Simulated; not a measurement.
# Ti on the Si site in Si₃N₄: how the atoms around it move

Ti on the Si site in Si₃N₄, a crystal with space group P6₃/m: neutral, in a supercell of 126 atoms. The atoms were relaxed with PBEsol.

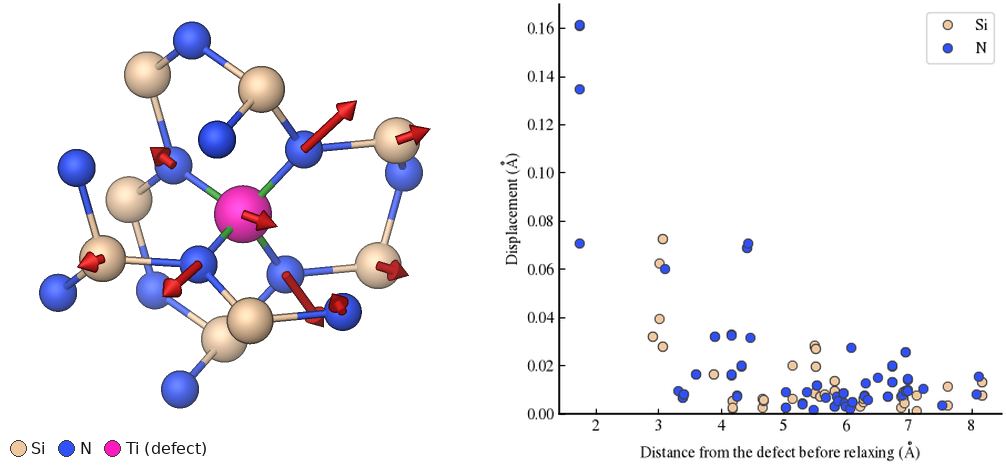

Left: the surroundings of the defect before relaxing, with arrows 9 times as long as the displacements. Right: how far each other atom moves.

The nearest neighbours of the Ti atom are four N. Their distance from it grows from 1.74 to 1.87 Å on average. The largest displacement of another atom is 0.16 Å; beyond 4.4 Å, half the shortest distance between a defect and its periodic image, no atom moves by more than 0.08 Å.

Measured cost: 3.3 min on 4 threads of Arm Neoverse V1, shared host (relaxation of atoms, PBEsol, TiSi53N72, 126 atoms, k-mesh 1×1×1, cutoff 420 eV).
